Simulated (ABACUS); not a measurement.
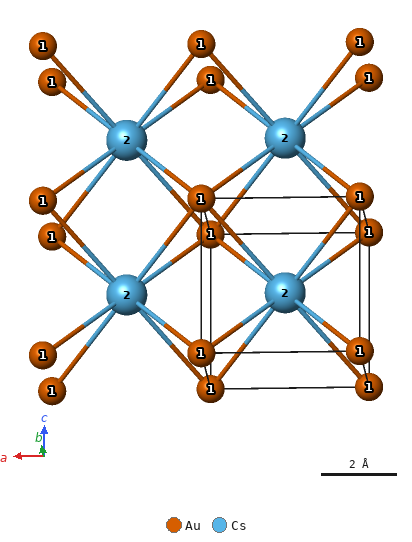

The input geometry (ball-and-stick view of the cell of the calculation, repeated 2 × 1 × 2, seen at an oblique angle; atoms are numbered from 1 in the order of the input).

# Run report: CsAu, band-structure run (part 1 of 2)

CsAu (Pm-3m, 2 atoms in the cell), computed with Kohn-Sham DFT of a periodic cell, r2SCAN, SG15 ONCV 1.2 PBE, no spin polarisation (ABACUS 3.10.1).

The structure derives from an entry of the Crystallography Open Database.

**Log**
```
ABACUS v3.10.1

               Atomic-orbital Based Ab-initio Computation at UStc

 ------------------------------------------------------------------------------------

 READING GENERAL INFORMATION
                           global_out_dir = OUT.CsAu/
                           global_in_card = INPUT
                               pseudo_dir = ./
                              orbital_dir =
                                    DSIZE = 4
                                    GSIZE = 1

 READING UNITCELL INFORMATION
                                    ntype = 2
                  lattice constant (Bohr) = 1.88973
              lattice constant (Angstrom) = 1

 READING ATOM TYPE 1
                               atom label = Au
                      L=0, number of zeta = 1
                      L=1, number of zeta = 1
                      L=2, number of zeta = 1
             number of atom for this type = 1

 READING ATOM TYPE 2
                               atom label = Cs
                      L=0, number of zeta = 1
                      L=1, number of zeta = 1
                      L=2, number of zeta = 1
             number of atom for this type = 1

                        TOTAL ATOM NUMBER = 2
DIRECT COORDINATES
    atom                   x                   y                   z     mag                  vx                  vy                  vz
taud_Au1            0.0000000000        0.0000000000        0.0000000000  0.0000        0.0000000000        0.0000000000        0.0000000000
taud_Cs1            0.5000000000        0.5000000000        0.5000000000  0.0000        0.0000000000        0.0000000000        0.0000000000

                          Volume (Bohr^3) = 520.971
                             Volume (A^3) = 77.1998

 Lattice vectors: (Cartesian coordinate: in unit of a_0)
               +4.258                  +0                  +0
                   +0              +4.258                  +0
                   +0                  +0              +4.258
 Reciprocal vectors: (Cartesian coordinate: in unit of 2 pi/a_0)
            +0.234852                  -0                  +0
                   -0           +0.234852                  -0
                   +0                  -0           +0.234852
 The esolver type has been set to : ksdft_pw

                PAO radial cut off (Bohr) = 7

 Read in pseudopotential file is Au_ONCV_PBE-1.2.upf
                     pseudopotential type = NC
          exchange-correlation functional = PBE
                 nonlocal core correction = 0
                        valence electrons = 19
                                     lmax = 3
                           number of zeta = 0
                     number of projectors = 8
                           L of projector = 0
                           L of projector = 0
                           L of projector = 1
                           L of projector = 1
                           L of projector = 2
                           L of projector = 2
                           L of projector = 3
                           L of projector = 3
 XC functional updated to : MGGA_X_R2SCAN+MGGA_C_R2SCAN
          exchange-correlation functional = MGGA_X_R2SCAN+MGGA_C_R2SCAN
                PAO radial cut off (Bohr) = 7

 Read in pseudopotential file is Cs_ONCV_PBE-1.2.upf
                     pseudopotential type = NC
          exchange-correlation functional = PBE
                 nonlocal core correction = 0
                        valence electrons = 9
                                     lmax = 2
                           number of zeta = 0
                     number of projectors = 6
                           L of projector = 0
                           L of projector = 0
                           L of projector = 1
                           L of projector = 1
                           L of projector = 2
                           L of projector = 2
 XC functional updated to : MGGA_X_R2SCAN+MGGA_C_R2SCAN
          exchange-correlation functional = MGGA_X_R2SCAN+MGGA_C_R2SCAN
     initial pseudo atomic orbital number = 0

 SETUP THE ELECTRONS NUMBER
            electron number of element Au = 19
      total electron number of element Au = 19
            electron number of element Cs = 9
      total electron number of element Cs = 9
            AUTOSET number of electrons:  = 28
                           occupied bands = 14
                                   NBANDS = 24
                                   NLOCAL = 18

%%%%%%%%%%%%%%%%%%%%%%%%%%%%%%%%%%%%%%%%%%%%%%%%%%%%%%%%%%%%%%%%%%%%%%%%%%%%%%%%%%%%%%%%%%%%%%%%%%%%%%%%%%
 Warning: the number of valence electrons in pseudopotential > 11 for Au: [Xe] 4f14 5d10 6s1
 Warning: the number of valence electrons in pseudopotential > 1 for Cs: [Xe] 6s1
 Pseudopotentials with additional electrons can yield (more) accurate outcomes, but may be less efficient.
 If you're confident that your chosen pseudopotential is appropriate, you can safely ignore this warning.
%%%%%%%%%%%%%%%%%%%%%%%%%%%%%%%%%%%%%%%%%%%%%%%%%%%%%%%%%%%%%%%%%%%%%%%%%%%%%%%%%%%%%%%%%%%%%%%%%%%%%%%%%%

 SETUP THE PLANE WAVE BASIS
 energy cutoff for charge/potential (unit:Ry) = 352
            fft grid for charge/potential = [ 50, 50, 50 ]
                        fft grid division = [ 1, 1, 1 ]
        big fft grid for charge/potential = [ 50, 50, 50 ]
                                     nbxx = 125000
                                     nrxx = 125000

 SETUP PLANE WAVES FOR CHARGE/POTENTIAL
                    number of plane waves = 57873
                         number of sticks = 1801

 PARALLEL PW FOR CHARGE/POTENTIAL
     PROC   COLUMNS(POT)             PW
        1           1801          57873
 --------------- sum -------------------
        1           1801          57873
                            number of |g| = 483
                                  max |g| = 31.8247
                                  min |g| = 0

----------- Double Check Mixing Parameters Begin ------------
mixing_type: broyden
mixing_beta: 0.7
mixing_gg0: 1
mixing_gg0_min: 0.1
mixing_ndim: 8
----------- Double Check Mixing Parameters End ------------

 LATTICE VECTORS: (CARTESIAN COORDINATE: IN UNIT OF A0)
               +4.258                  +0                  +0
                   +0              +4.258                  +0
                   +0                  +0              +4.258
                       right hand lattice = 1
                                   NORM_A = 4.258
                                   NORM_B = 4.258
                                   NORM_C = 4.258
                           ALPHA (DEGREE) = 90
                           BETA  (DEGREE) = 90
                           GAMMA (DEGREE) = 90

 The lattice vectors have been changed (STRU_SIMPLE.cif)

(for optimal symmetric configuration:)
                             BRAVAIS TYPE = 1
                     BRAVAIS LATTICE NAME = 01. Cubic P (simple)
                                    ibrav = 1
                                    IBRAV = 1
                                  BRAVAIS = SIMPLE CUBIC
                       LATTICE CONSTANT A = 4.258
Original cell was already a primitive cell.
                        ROTATION MATRICES = 48
              PURE POINT GROUP OPERATIONS = 48
                   SPACE GROUP OPERATIONS = 48
                              POINT GROUP = O_h
               POINT GROUP IN SPACE GROUP = O_h

 SETUP K-POINTS
                                    nspin = 1
                   Input type of k points = Monkhorst-Pack(Gamma)
                                   nkstot = 64
                       right hand lattice = 1
(for reciprocal lattice: )
                             BRAVAIS TYPE = 1
                     BRAVAIS LATTICE NAME = 01. Cubic P (simple)
                                    ibrav = 1
                       right hand lattice = 1
(for k-lattice: )
                             BRAVAIS TYPE = 1
                     BRAVAIS LATTICE NAME = 01. Cubic P (simple)
                                    ibrav = 1
                       right hand lattice = 1
                        ROTATION MATRICES = 48
                               nkstot_ibz = 10
K-POINTS REDUCTION ACCORDING TO SYMMETRY
     IBZ    DIRECT_X    DIRECT_Y    DIRECT_Z  WEIGHT  ibz2bz
       1  0.00000000  0.00000000  0.00000000  0.0156       0
       2  0.25000000  0.00000000  0.00000000  0.0938       1
       3  0.50000000  0.00000000  0.00000000  0.0469       2
       4  0.25000000  0.25000000  0.00000000  0.1875       5
       5  0.50000000  0.25000000  0.00000000  0.1875       6
       6  0.50000000  0.50000000  0.00000000  0.0469      10
       7  0.25000000  0.25000000  0.25000000  0.1250      21
       8  0.50000000  0.25000000  0.25000000  0.1875      22
       9  0.50000000  0.50000000  0.25000000  0.0938      26
      10  0.50000000  0.50000000  0.50000000  0.0156      42

                               nkstot now = 10
[... K-POINTS DIRECT COORDINATES: 10 rows ...]

           k-point number in this process = 3
       minimum distributed K point number = 2
[... stars of the k points ...]

[... K-POINTS CARTESIAN COORDINATES: 3 rows ...]

[... K-POINTS DIRECT COORDINATES: 3 rows ...]

 SETUP PLANE WAVES FOR WAVE FUNCTIONS
     energy cutoff for wavefunc (unit:Ry) = 88
              fft grid for wave functions = [ 50, 50, 50 ]
                    number of plane waves = 8217
                         number of sticks = 489

 PARALLEL PW FOR WAVE FUNCTIONS
     PROC   COLUMNS(POT)             PW
        1            489           8217
 --------------- sum -------------------
        1            489           8217

 SETUP NONLOCAL PSEUDOPOTENTIALS IN PLANE WAVE BASIS
 Au non-local projectors:
 projector 1 L=0
 projector 2 L=0
 projector 3 L=1
 projector 4 L=1
 projector 5 L=2
 projector 6 L=2
 projector 7 L=3
 projector 8 L=3
 Cs non-local projectors:
 projector 1 L=0
 projector 2 L=0
 projector 3 L=1
 projector 4 L=1
 projector 5 L=2
 projector 6 L=2
      TOTAL NUMBER OF NONLOCAL PROJECTORS = 50

 Init Non-Local PseudoPotential table :
 Init Non-Local-Pseudopotential done.

                                     npwx = 7256

 -------------------------------------------
 SELF-CONSISTENT
 -------------------------------------------
                                 init_chg = atomic

 PW ALGORITHM --------------- ION=   1  ELEC=   1--------------------------------

 Density error is 0.306449025071
                          Error Threshold = 0.01
----------------------------------------------------------
     Energy           Rydberg                 eV
----------------------------------------------------------
 E_KohnSham     -315.0724814514      -4286.7810307381
 E_Harris       -307.5745455892      -4184.7663797735
 E_Fermi        0.4809306962         6.5433978108
----------------------------------------------------------

 PW ALGORITHM --------------- ION=   1  ELEC=   2--------------------------------

 Density error is 0.0557016349162
                          Error Threshold = 0.00109446080383
----------------------------------------------------------
     Energy           Rydberg                 eV
----------------------------------------------------------
 E_KohnSham     -315.1698854395      -4288.1062799839
 E_Harris       -318.5915373615      -4334.6602426957
 E_Fermi        0.5557185993         7.5609394344
----------------------------------------------------------

 PW ALGORITHM --------------- ION=   1  ELEC=   3--------------------------------

 Density error is 0.00465838098119
                          Error Threshold = 0.000198934410415
----------------------------------------------------------
     Energy           Rydberg                 eV
----------------------------------------------------------
 E_KohnSham     -315.1877952505      -4288.3499554647
 E_Harris       -314.2470134918      -4275.5499629712
 E_Fermi        0.5450176658         7.4153457650
```

Cost: a run of the r2SCAN band structure behind this (2 atoms in its input) took 44 s (wall time) on 4 MPI ranks of Intel Xeon Platinum 8259CL (Skylake/Cascade Lake). The command was `OMP_NUM_THREADS=1 mpirun -np 4 abacus > log`. The host was shared with other jobs.
